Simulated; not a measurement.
**Geometry relaxation of HfMgO (part 1 of 2)**

- system: HfMgO (P4/mmm, 3 atoms in the cell)
- method: DFT PBE, scalar-relativistic, plane waves, PAW, no spin polarisation

The structure was made by a generator, so it may or may not be a known phase.

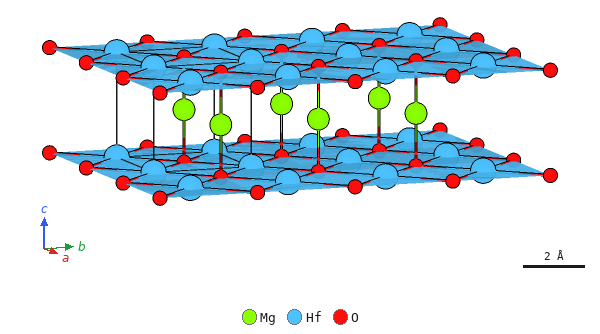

Fig. 1: The input geometry (polyhedral view of the cell of the calculation, repeated 2 × 3 × 1, seen slightly off an axis; polyhedra are completed across the faces of the cell).

Results in brief

```tsv
quantity	value
outcome	converged
space group (tolerance 0.01 Å)	P4/mmm (123)
electrons treated	42
free energy	−18214.1417 eV
Fermi energy	15.326 eV
gap on the k-point mesh	none (metallic)
pressure	−0.04 GPa
final volume	44.73 Å³
largest force (length of the vector) at the end	under 0.001 eV/Å
final cell	a = 3.185 Å, b = 3.185 Å, c = 4.410 Å, α = 90.00°, β = 90.00°, γ = 90.00°
hardware	1 thread of Intel Xeon @ 2.50GHz (Skylake/Cascade Lake), 128 GiB of memory available, shared host
wall time	35 s
peak memory	0.4 GiB
```

Notes

Spin–orbit coupling is left out, which matters for Hf.

Input file
```yaml
crystal:
  lattice:
    - [3.47166768, 0.0, 0.0]
    - [0.0, 3.47166768, 0.0]
    - [0.0, 0.0, 3.54304911]
  atoms:
    - { symbol: Mg, position: [0.5, 0.5, 0.5] }
    - { symbol: Hf, position: [0.0, 0.0, 0.0] }
    - { symbol: O, position: [0.5, 0.5, 0.0] }
basis:
  ecutwfc: 420
kpoints:
  mp_grid: { grid: [6, 6, 6] }
hamiltonian:
  xc: pbe
scf:
  occupations: { method: gaussian, width: 0.1 }
  lower_state_search: "off"
output:
  forces: true
  stress: true
  eigenvalues: true
relax:
  adjacent_minimum: "off"
  f_tol: 0.04
  max_steps: 70
  cell: { stress_tol: 0.4 }
```

Launched with:
```bash
dft run input.yaml --threads 1 --pin off --max-ram 2560MiB --backend cpu --events-out ev --progress --plain --runs-dir out
```

Log
```
Engine: dft, x86_64-unknown-linux-gnu
Pseudopotentials: kind: paw
Pseudopotential: Mg, paw, valence charge 10, recommended cutoff 420 eV (normal), Mg.paw
Pseudopotential: Hf, paw, valence charge 26, recommended cutoff 420 eV (normal), Hf.paw
Pseudopotential: O, paw, valence charge 6, recommended cutoff 420 eV (normal), O.paw
Functional definition: PBE
  parameter kappa = 0.804
  parameter beta = 0.06672455060314922
  exchange = pbe_x(kappa = kappa, mu = beta*pi^2/3)
  correlation = pbe_c(beta = beta)
Crystal: 3 atoms, lattice volume = 42.703 Å³
Basis set: ecut = 420 eV, 839 PW (Γ), exchange–correlation on 48×48×48 points (8 copies of the dense FFT grid, shifted against one another)
Bands: 26, of which v1, the nominal top of the filled ones, is band 21 counted from 1 (20 counted from 0)
Symmetry: 16 space group operations
Space group: P4/mmm (ITA 123), of the structure as read, at distance tolerance 3.5e-5 Å
k-points: 40 of 216
Non-local potential: Mg, projectors of the file, l = 0: 3, l = 1: 2, l = 2: 1
Non-local potential: Hf, projectors of the file, l = 0: 3, l = 1: 2, l = 2: 2, l = 3: 3
Non-local potential: O, projectors of the file, l = 0: 2, l = 1: 2, l = 2: 1
PAW form: soft (Blöchl's): semilocal exchange-correlation on the pseudo side does not see the compensation charge
PAW one-centre angular grid: Mg, 110 points (default); XC on 64 Gauss nodes
PAW one-centre angular grid: Hf, 590 points (default); XC on 64 Gauss nodes
PAW one-centre angular grid: O, 110 points (default); XC on 64 Gauss nodes
Initial density: superposition of atomic densities (neutral atoms: chi_scale 0, normalization atom), corrected by the library's trained network
Initial wavefunctions: pseudopotential atomic-orbital guess
Functional: x = pbe(κ = 0.804, μ = 0.2195149727645171), c = pbe(β = 0.06672455060314922)
SCF iter   1: F=—  HF=-18213.096511 eV  |F-HF|=—  |Δ(HF+E_count)|=         —  Δρ=9.78e-3  dr2=7.64e-2  ethr=1.77e-3  ⟨swp⟩=5.2  Hψ=4447  notcnv=0
preconditioner: auto → Kerker (q_TF=auto, 2.721 Å⁻¹)  [metal: Δε(μ)=0.060 eV  Ē_g=17.202 eV  σ=0.100 eV  W_gap=0.32  n_scr=18 (ndim 8)  ℏωp=32.1 eV  f_vac=0.000  D(μ)=1.17/eV (n_scr^D=6)]
SCF iter   2: F=—  HF=-18213.082043 eV  |F-HF|=—  |Δ(HF+E_count)|=   1.45e-2  Δρ=5.52e-3  dr2=2.02e-2  ethr=1.82e-4  ⟨swp⟩=1.5  Hψ=1393  notcnv=0  defer=14
SCF iter   3: F=—  HF=-18213.076969 eV  |F-HF|=—  |Δ(HF+E_count)|=   5.07e-3  Δρ=2.41e-3  dr2=5.48e-3  ethr=4.80e-5  ⟨swp⟩=2.0  Hψ=1489  notcnv=0  defer=14
SCF iter   4: F=—  HF=-18213.075114 eV  |F-HF|=—  |Δ(HF+E_count)|=   1.86e-3  Δρ=8.98e-4  dr2=3.91e-4  ethr=1.31e-5  ⟨swp⟩=2.0  Hψ=1810  notcnv=0  defer=14
SCF iter   5: F=—  HF=-18213.075074 eV  |F-HF|=—  |Δ(HF+E_count)|=   3.91e-5  Δρ=4.39e-4  dr2=9.49e-5  ethr=9.32e-7  ⟨swp⟩=2.0  Hψ=1479  notcnv=0  defer=14
SCF iter   6: F=—  HF=-18213.074765 eV  |F-HF|=—  |Δ(HF+E_count)|=   3.10e-4  Δρ=1.14e-4  dr2=9.06e-6  ethr=2.26e-7  ⟨swp⟩=2.0  Hψ=1783  notcnv=0  defer=16
SCF iter   7: F=—  HF=-18213.074763 eV  |F-HF|=—  |Δ(HF+E_count)|=   1.40e-6  Δρ=5.12e-5  dr2=1.74e-6  ethr=2.16e-8  ⟨swp⟩=2.0  Hψ=1827  notcnv=0  defer=16
SCF iter   8: F=—  HF=-18213.074762 eV  |F-HF|=—  |Δ(HF+E_count)|=   9.27e-7  Δρ=1.72e-5  dr2=9.75e-8  ethr=2.38e-10  ⟨swp⟩=6.7  Hψ=5166  notcnv=0
SCF iter   9: F=-18213.074762 eV  HF=-18213.074762 eV  |F-HF|=2.62e-9  |Δ(HF+E_count)|=   4.25e-8  Δρ=5.00e-6  dr2=7.60e-9  ethr=2.32e-10  ⟨swp⟩=4.1  Hψ=3669  notcnv=0
SCF 1 converged in 9 iterations: F = -18213.074762 eV  dr2 = 7.60e-9
  greatest PAW one-centre occupation: 1.000 electrons in one spin orbital (limit 2), on the Mg atom at site 0 (counted from 0), in its partial waves of l = 1
relax step   1: F+E_penalty+E_count = -18213.07476221 eV  Δ(F+E_penalty+E_count) = +0.000e0 eV  max|allowed force component| = 5.154e-29 eV/Å  Δτ_max = 0.0000 Å  P = +10.758 GPa  Ω = 42.703 Å³  (9 SCF iters, dr2 threshold 1.00e-7 eV, accepted)
Crystal: 3 atoms, lattice volume = 40.930 Å³
Basis set: ecut = 420 eV, 805 PW (Γ), exchange–correlation on 48×48×48 points (8 copies of the dense FFT grid, shifted against one another)
Initial density: handed on by an earlier stage of this run
Initial wavefunctions: those handed on with the density
iter 1 solved again at ethr=1.19e-4 eV; its pass at ethr=3.10e-3 eV (dr2=5.00e-2 eV) is discarded
SCF iter   1: F=—  HF=-18213.583672 eV  |F-HF|=—  |Δ(HF+E_count)|=         —  Δρ=1.05e-2  dr2=4.99e-2  ethr=1.19e-4  ⟨swp⟩=2.1  Hψ=5909  notcnv=0
preconditioner: auto → Kerker (q_TF=auto, 2.740 Å⁻¹)  [metal: Δε(μ)=0.022 eV  Ē_g=17.538 eV  σ=0.100 eV  W_gap=0.12  n_scr=18 (ndim 8)  ℏωp=32.8 eV  f_vac=0.000  D(μ)=0.73/eV (n_scr^D=2)]
SCF iter   2: F=—  HF=-18213.572072 eV  |F-HF|=—  |Δ(HF+E_count)|=   1.16e-2  Δρ=4.53e-3  dr2=6.89e-3  ethr=1.19e-4  ⟨swp⟩=2.0  Hψ=1471  notcnv=0
SCF iter   3: F=—  HF=-18213.570009 eV  |F-HF|=—  |Δ(HF+E_count)|=   2.06e-3  Δρ=2.07e-3  dr2=2.01e-3  ethr=1.64e-5  ⟨swp⟩=2.4  Hψ=1771  notcnv=0
SCF iter   4: F=—  HF=-18213.569443 eV  |F-HF|=—  |Δ(HF+E_count)|=   5.67e-4  Δρ=5.94e-4  dr2=1.18e-4  ethr=4.79e-6  ⟨swp⟩=2.0  Hψ=1675  notcnv=0
SCF iter   5: F=—  HF=-18213.568974 eV  |F-HF|=—  |Δ(HF+E_count)|=   4.68e-4  Δρ=3.04e-4  dr2=2.90e-5  ethr=2.81e-7  ⟨swp⟩=2.5  Hψ=2087  notcnv=0
SCF iter   6: F=—  HF=-18213.568974 eV  |F-HF|=—  |Δ(HF+E_count)|=   2.95e-7  Δρ=9.29e-5  dr2=3.30e-6  ethr=6.90e-8  ⟨swp⟩=2.0  Hψ=1825  notcnv=0
SCF iter   7: F=—  HF=-18213.568973 eV  |F-HF|=—  |Δ(HF+E_count)|=   8.83e-7  Δρ=2.32e-5  dr2=2.56e-7  ethr=7.14e-10  ⟨swp⟩=5.2  Hψ=5600  notcnv=0
SCF iter   8: F=-18213.568973 eV  HF=-18213.568973 eV  |F-HF|=7.92e-8  |Δ(HF+E_count)|=   2.99e-8  Δρ=1.02e-5  dr2=4.52e-8  ethr=6.09e-10  ⟨swp⟩=5.0  Hψ=4089  notcnv=0
SCF 2 converged in 8 iterations: F = -18213.568973 eV  dr2 = 4.52e-8
relax step   2: F+E_penalty+E_count = -18213.56897315 eV  Δ(F+E_penalty+E_count) = -4.942e-1 eV  max|allowed force component| = 2.082e-29 eV/Å  Δτ_max = 0.0000 Å  P = +11.531 GPa  Ω = 40.930 Å³  energy of the carried Pulay correction = +2.295e-3 eV  (8 SCF iters, dr2 threshold 3.00e-7 eV, accepted)
Crystal: 3 atoms, lattice volume = 42.713 Å³
Basis set: ecut = 420 eV, 829 PW (Γ), exchange–correlation on 48×48×48 points (8 copies of the dense FFT grid, shifted against one another)
iter 1 solved again at ethr=3.48e-5 eV; its pass at ethr=3.10e-3 eV (dr2=1.46e-2 eV) is discarded
SCF iter   1: F=—  HF=-18213.872628 eV  |F-HF|=—  |Δ(HF+E_count)|=         —  Δρ=6.54e-3  dr2=1.56e-2  ethr=3.48e-5  ⟨swp⟩=1.9  Hψ=6290  notcnv=0
preconditioner: auto → Resta (q_TF=auto, 2.721 Å⁻¹)  ε∞=4.4  [insulator: Δε(μ)=0.235 eV  Ē_g=17.434 eV  σ=0.100 eV  W_gap=0.90  n_scr=18 (ndim 8)  ℏωp=32.1 eV  f_vac=0.000  D(μ)=0.31/eV (n_scr^D=0)  ε∞_Penn≈4.4]
SCF iter   2: F=—  HF=-18213.867889 eV  |F-HF|=—  |Δ(HF+E_count)|=   4.74e-3  Δρ=3.02e-3  dr2=4.10e-3  ethr=3.48e-5  ⟨swp⟩=2.0  Hψ=1534  notcnv=0
SCF iter   3: F=—  HF=-18213.866488 eV  |F-HF|=—  |Δ(HF+E_count)|=   1.40e-3  Δρ=1.51e-3  dr2=1.00e-3  ethr=9.75e-6  ⟨swp⟩=2.8  Hψ=1808  notcnv=0
SCF iter   4: F=—  HF=-18213.866144 eV  |F-HF|=—  |Δ(HF+E_count)|=   3.44e-4  Δρ=3.04e-4  dr2=3.75e-5  ethr=2.38e-6  ⟨swp⟩=2.0  Hψ=1602  notcnv=0
SCF iter   5: F=—  HF=-18213.865825 eV  |F-HF|=—  |Δ(HF+E_count)|=   3.19e-4  Δρ=1.32e-4  dr2=5.55e-6  ethr=8.93e-8  ⟨swp⟩=2.0  Hψ=1838  notcnv=0
SCF iter   6: F=—  HF=-18213.865820 eV  |F-HF|=—  |Δ(HF+E_count)|=   4.35e-6  Δρ=3.74e-5  dr2=4.25e-7  ethr=1.32e-8  ⟨swp⟩=2.0  Hψ=1647  notcnv=0
SCF iter   7: F=-18213.865820 eV  HF=-18213.865820 eV  |F-HF|=7.03e-9  |Δ(HF+E_count)|=   5.06e-9  Δρ=9.33e-6  dr2=2.65e-8  ethr=7.14e-10  ⟨swp⟩=6.8  Hψ=5282  notcnv=0
SCF 3 converged in 7 iterations: F = -18213.865820 eV  dr2 = 2.65e-8
  greatest PAW one-centre occupation: 1.000 electrons in one spin orbital (limit 2), on the Mg atom at site 0 (counted from 0), in its partial waves of l = 0
relax step   3: F+E_penalty+E_count = -18213.86582014 eV  Δ(F+E_penalty+E_count) = -2.968e-1 eV  max|allowed force component| = 1.262e-29 eV/Å  Δτ_max = 0.0000 Å  P = +3.166 GPa  Ω = 42.713 Å³  energy of the carried Pulay correction = -1.855e-3 eV  (7 SCF iters, dr2 threshold 3.00e-7 eV, accepted)
Crystal: 3 atoms, lattice volume = 41.948 Å³
Basis set: ecut = 420 eV, 845 PW (Γ), exchange–correlation on 48×48×48 points (8 copies of the dense FFT grid, shifted against one another)
iter 1 solved again at ethr=7.51e-5 eV; its pass at ethr=3.10e-3 eV (dr2=3.15e-2 eV) is discarded
SCF iter   1: F=—  HF=-18214.024497 eV  |F-HF|=—  |Δ(HF+E_count)|=         —  Δρ=7.60e-3  dr2=3.20e-2  ethr=7.51e-5  ⟨swp⟩=2.0  Hψ=6531  notcnv=0
preconditioner: auto → none  [insulator: Δε(μ)=0.226 eV  Ē_g=17.571 eV  σ=0.100 eV  W_gap=0.58  n_scr=14 (ndim 8)  ℏωp=32.4 eV  f_vac=0.000  D(μ)=1.97/eV (n_scr^D=18)  ε∞_Penn≈4.4]
SCF iter   2: F=—  HF=-18214.014779 eV  |F-HF|=—  |Δ(HF+E_count)|=   9.72e-3  Δρ=3.01e-3  dr2=3.30e-3  ethr=7.51e-5  ⟨swp⟩=2.0  Hψ=1260  notcnv=0
SCF iter   3: F=—  HF=-18214.013861 eV  |F-HF|=—  |Δ(HF+E_count)|=   9.18e-4  Δρ=6.02e-4  dr2=7.37e-5  ethr=7.85e-6  ⟨swp⟩=2.0  Hψ=1659  notcnv=0
SCF iter   4: F=—  HF=-18214.013721 eV  |F-HF|=—  |Δ(HF+E_count)|=   1.40e-4  Δρ=2.29e-4  dr2=1.03e-5  ethr=1.76e-7  ⟨swp⟩=3.3  Hψ=2456  notcnv=0
SCF iter   5: F=—  HF=-18214.013711 eV  |F-HF|=—  |Δ(HF+E_count)|=   9.49e-6  Δρ=6.60e-5  dr2=9.46e-7  ethr=2.46e-8  ⟨swp⟩=3.0  Hψ=2097  notcnv=0
SCF iter   6: F=-18214.013711 eV  HF=-18214.013711 eV  |F-HF|=7.03e-9  |Δ(HF+E_count)|=   9.78e-8  Δρ=1.73e-5  dr2=4.16e-8  ethr=7.14e-10  ⟨swp⟩=8.0  Hψ=5608  notcnv=0
SCF 4 converged in 6 iterations: F = -18214.013711 eV  dr2 = 4.16e-8
relax step   4: F+E_penalty+E_count = -18214.01371124 eV  Δ(F+E_penalty+E_count) = -1.479e-1 eV  max|allowed force component| = 1.354e-29 eV/Å  Δτ_max = 0.0000 Å  P = +4.768 GPa  Ω = 41.948 Å³  energy of the carried Pulay correction = -1.540e-3 eV  (6 SCF iters, dr2 threshold 3.00e-7 eV, accepted)
Crystal: 3 atoms, lattice volume = 43.713 Å³
Basis set: ecut = 420 eV, 847 PW (Γ), exchange–correlation on 48×48×48 points (8 copies of the dense FFT grid, shifted against one another)
iter 1 solved again at ethr=2.20e-5 eV; its pass at ethr=3.10e-3 eV (dr2=9.24e-3 eV) is discarded
SCF iter   1: F=—  HF=-18214.057657 eV  |F-HF|=—  |Δ(HF+E_count)|=         —  Δρ=4.27e-3  dr2=1.00e-2  ethr=2.20e-5  ⟨swp⟩=2.1  Hψ=6518  notcnv=0
preconditioner: auto → Kerker (q_TF=auto, 2.710 Å⁻¹)  [metal: Δε(μ)=0.024 eV  Ē_g=13.456 eV  σ=0.100 eV  W_gap=0.14  n_scr=14 (ndim 8)  ℏωp=28.6 eV  f_vac=0.000  D(μ)=2.16/eV (n_scr^D=20)]
SCF iter   2: F=—  HF=-18214.055578 eV  |F-HF|=—  |Δ(HF+E_count)|=   2.08e-3  Δρ=2.65e-3  dr2=5.58e-3  ethr=2.20e-5  ⟨swp⟩=1.1  Hψ=1046  notcnv=0
SCF iter   3: F=—  HF=-18214.053866 eV  |F-HF|=—  |Δ(HF+E_count)|=   1.71e-3  Δρ=7.37e-4  dr2=5.50e-4  ethr=1.33e-5  ⟨swp⟩=2.0  Hψ=1557  notcnv=0
SCF iter   4: F=—  HF=-18214.053714 eV  |F-HF|=—  |Δ(HF+E_count)|=   1.52e-4  Δρ=4.53e-4  dr2=1.14e-4  ethr=1.31e-6  ⟨swp⟩=2.0  Hψ=1848  notcnv=0
SCF iter   5: F=—  HF=-18214.053676 eV  |F-HF|=—  |Δ(HF+E_count)|=   3.76e-5  Δρ=1.95e-4  dr2=2.25e-5  ethr=2.70e-7  ⟨swp⟩=3.1  Hψ=2266  notcnv=0
SCF iter   6: F=—  HF=-18214.053664 eV  |F-HF|=—  |Δ(HF+E_count)|=   1.22e-5  Δρ=6.51e-5  dr2=1.82e-6  ethr=5.35e-8  ⟨swp⟩=2.0  Hψ=1554  notcnv=0
SCF iter   7: F=-18214.053664 eV  HF=-18214.053664 eV  |F-HF|=6.94e-8  |Δ(HF+E_count)|=   9.53e-8  Δρ=1.69e-5  dr2=1.07e-7  ethr=7.14e-10  ⟨swp⟩=6.4  Hψ=6349  notcnv=0
SCF 5 converged in 7 iterations: F = -18214.053664 eV  dr2 = 1.07e-7
relax step   5: F+E_penalty+E_count = -18214.05366407 eV  Δ(F+E_penalty+E_count) = -3.995e-2 eV  max|allowed force component| = 1.203e-29 eV/Å  Δτ_max = 0.0000 Å  P = -0.917 GPa  Ω = 43.713 Å³  energy of the carried Pulay correction = -5.652e-3 eV  (7 SCF iters, dr2 threshold 3.00e-7 eV, accepted)
Crystal: 3 atoms, lattice volume = 43.421 Å³
iter 1 solved again at ethr=2.44e-7 eV; its pass at ethr=3.10e-3 eV (dr2=1.02e-4 eV) is discarded
SCF iter   1: F=—  HF=-18214.055096 eV  |F-HF|=—  |Δ(HF+E_count)|=         —  Δρ=4.44e-4  dr2=1.04e-4  ethr=2.44e-7  ⟨swp⟩=3.0  Hψ=6141  notcnv=0
preconditioner: auto → Kerker (q_TF=auto, 2.713 Å⁻¹)  [metal: Δε(μ)=0.009 eV  Ē_g=13.472 eV  σ=0.100 eV  W_gap=0.05  n_scr=14 (ndim 8)  ℏωp=28.7 eV  f_vac=0.000  D(μ)=2.12/eV (n_scr^D=18)]
SCF iter   2: F=—  HF=-18214.055102 eV  |F-HF|=—  |Δ(HF+E_count)|=   6.39e-6  Δρ=2.77e-4  dr2=3.96e-5  ethr=2.44e-7  ⟨swp⟩=2.2  Hψ=1336  notcnv=0
SCF iter   3: F=—  HF=-18214.055091 eV  |F-HF|=—  |Δ(HF+E_count)|=   1.12e-5  Δρ=1.01e-4  dr2=5.22e-6  ethr=9.43e-8  ⟨swp⟩=2.0  Hψ=1844  notcnv=0
SCF iter   4: F=—  HF=-18214.055087 eV  |F-HF|=—  |Δ(HF+E_count)|=   4.30e-6  Δρ=4.01e-5  dr2=6.84e-7  ethr=1.24e-8  ⟨swp⟩=2.6  Hψ=2127  notcnv=0
SCF iter   5: F=-18214.055087 eV  HF=-18214.055087 eV  |F-HF|=7.56e-8  |Δ(HF+E_count)|=   1.77e-7  Δρ=1.51e-5  dr2=1.23e-7  ethr=7.14e-10  ⟨swp⟩=7.5  Hψ=5434  notcnv=0
SCF 6 converged in 5 iterations: F = -18214.055087 eV  dr2 = 1.23e-7
relax step   6: F+E_penalty+E_count = -18214.05508705 eV  Δ(F+E_penalty+E_count) = -1.423e-3 eV  max|allowed force component| = 2.130e-29 eV/Å  Δτ_max = 0.0000 Å  P = +0.087 GPa  Ω = 43.421 Å³  energy of the carried Pulay correction = -5.157e-3 eV  (5 SCF iters, dr2 threshold 3.00e-7 eV, accepted)
Basis set: ecut = 420 eV, 839 PW (Γ), exchange–correlation on 48×48×60 points (8 copies of the dense FFT grid, shifted against one another)
Initial wavefunctions: pseudopotential atomic-orbital guess (no wavefunctions were taken with the density)
iter 1 solved again at ethr=1.28e-6 eV; its pass at ethr=3.10e-3 eV (dr2=5.39e-4 eV) is discarded
SCF iter   1: F=—  HF=-18214.111269 eV  |F-HF|=—  |Δ(HF+E_count)|=         —  Δρ=2.42e-3  dr2=4.95e-4  ethr=1.28e-6  ⟨swp⟩=2.5  Hψ=6251  notcnv=0
preconditioner: auto → Kerker (q_TF=auto, 2.713 Å⁻¹)  [metal: Δε(μ)=0.007 eV  Ē_g=13.472 eV  σ=0.100 eV  W_gap=0.04  n_scr=14 (ndim 8)  ℏωp=28.7 eV  f_vac=0.000  D(μ)=2.11/eV (n_scr^D=18)]
SCF iter   2: F=—  HF=-18214.111648 eV  |F-HF|=—  |Δ(HF+E_count)|=   3.79e-4  Δρ=1.16e-3  dr2=9.34e-5  ethr=1.18e-6  ⟨swp⟩=2.0  Hψ=1544  notcnv=0
SCF iter   3: F=—  HF=-18214.111740 eV  |F-HF|=—  |Δ(HF+E_count)|=   9.21e-5  Δρ=5.19e-4  dr2=1.93e-5  ethr=2.22e-7  ⟨swp⟩=2.0  Hψ=1469  notcnv=0
SCF iter   4: F=—  HF=-18214.111791 eV  |F-HF|=—  |Δ(HF+E_count)|=   5.10e-5  Δρ=8.56e-5  dr2=1.95e-6  ethr=4.60e-8  ⟨swp⟩=2.0  Hψ=1616  notcnv=0
SCF iter   5: F=—  HF=-18214.111787 eV  |F-HF|=—  |Δ(HF+E_count)|=   4.07e-6  Δρ=2.32e-5  dr2=2.13e-7  ethr=4.65e-9  ⟨swp⟩=2.0  Hψ=1844  notcnv=0
SCF iter   6: F=—  HF=-18214.111787 eV  |F-HF|=—  |Δ(HF+E_count)|=   5.32e-8  Δρ=6.54e-6  dr2=3.02e-8  ethr=5.08e-10  ⟨swp⟩=2.3  Hψ=1665  notcnv=0
SCF iter   7: F=—  HF=-18214.111787 eV  |F-HF|=—  |Δ(HF+E_count)|=   1.02e-8  Δρ=1.96e-6  dr2=1.56e-9  ethr=4.57e-12  ⟨swp⟩=3.9  Hψ=4935  notcnv=0
SCF iter   8: F=-18214.111787 eV  HF=-18214.111787 eV  |F-HF|=2.33e-10  |Δ(HF+E_count)|=  1.60e-10  Δρ=6.16e-7  dr2=1.74e-10  ethr=3.70e-12  ⟨swp⟩=4.5  Hψ=3714  notcnv=0
SCF 7 converged in 8 iterations: F = -18214.111787 eV  dr2 = 1.74e-10
relax step   7: F+E_penalty+E_count = -18214.11178746 eV  Δ(F+E_penalty+E_count) = -5.670e-2 eV  max|allowed force component| = 2.919e-29 eV/Å  Δτ_max = 0.0000 Å  P = +1.504 GPa  Ω = 43.421 Å³  stress off target by 3.82e0 GPa  SCF on the basis re-selected at this cell (its energy is not comparable with the rows above)  (8 SCF iters)
basis re-selected at this cell: Δ(F+E_penalty+E_count) = -5.670e-2 eV, ΔP = +1.417 GPa vs the last step (what re-selecting the basis moved, of the pressure what is left beyond the Pulay correction that the steps carried, after the strain that the cell walked since its last selection, with what the two solves' SCF thresholds leave and, on support functions, any second-order correction that the steps lacked; it is no measure of the basis error at this ecutwfc). The dense FFT grid was sized anew with the basis: this SCF ran on 24×24×30 points, the steps before it on 24×24×24, so part of this shift can come from that change (see relax.cell in the input reference). This SCF's stress stands 3.82e0 GPa from its target on what of the cell is left free (relax.cell.stress_tol is 4.00e-1 GPa) and its largest allowed force component is 2.92e-29 eV/Å (relax.f_tol is 4.00e-2 eV/Å): not within both, so this SCF does not close the relaxation
Crystal: 3 atoms, lattice volume = 43.982 Å³
Basis set: ecut = 420 eV, 855 PW (Γ), exchange–correlation on 48×48×60 points (8 copies of the dense FFT grid, shifted against one another)
iter 1 solved again at ethr=6.31e-6 eV; its pass at ethr=3.10e-3 eV (dr2=2.65e-3 eV) is discarded
```
